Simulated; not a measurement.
# Phonon dispersion of NaCl

NaCl in the cubic space group Pm3̄m, a = 3.447 Å. The plot shows phonons computed with PBEsol by density-functional perturbation theory on 4 × 4 × 4 wavevectors (a plane-wave cutoff of 420 eV and 8 × 8 × 8 k-points), at the computed lattice constants.

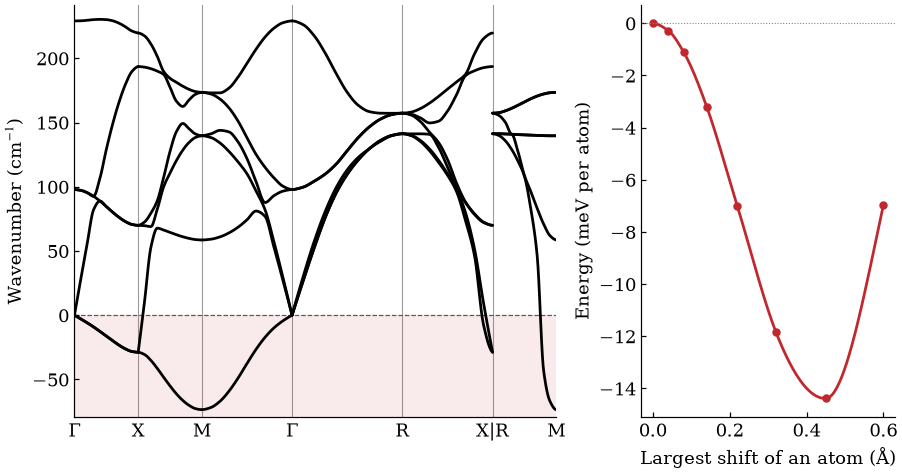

What lies below zero in the plot are imaginary frequencies. Two branches dip below zero; the softest mode has 73.5i cm⁻¹, at M. In the harmonic approximation the energy therefore falls when the atoms are displaced along that mode, so this structure of NaCl isn't a minimum of the energy with PBEsol. In it Cl has 100 % of the kinetic energy. The right-hand panel shows the energy as the atoms are moved along this pattern in the fixed cell: it falls to −14.4 meV per atom at a shift of about 0.45 Å and then rises again, one side of a double well. Interpolated over the whole Brillouin zone, roughly 6 % of the modes are imaginary. Vibrations at finite temperature, which this calculation leaves out, can still hold such a structure together.

NaCl normally takes another structure (Fm3̄m).

Run time: 46 s on 4 threads of Arm Neoverse V1, shared host (DFPT phonons, PBEsol, NaCl, 2 atoms, k-mesh 8×8×8, cutoff 420 eV, q-mesh 4×4×4).
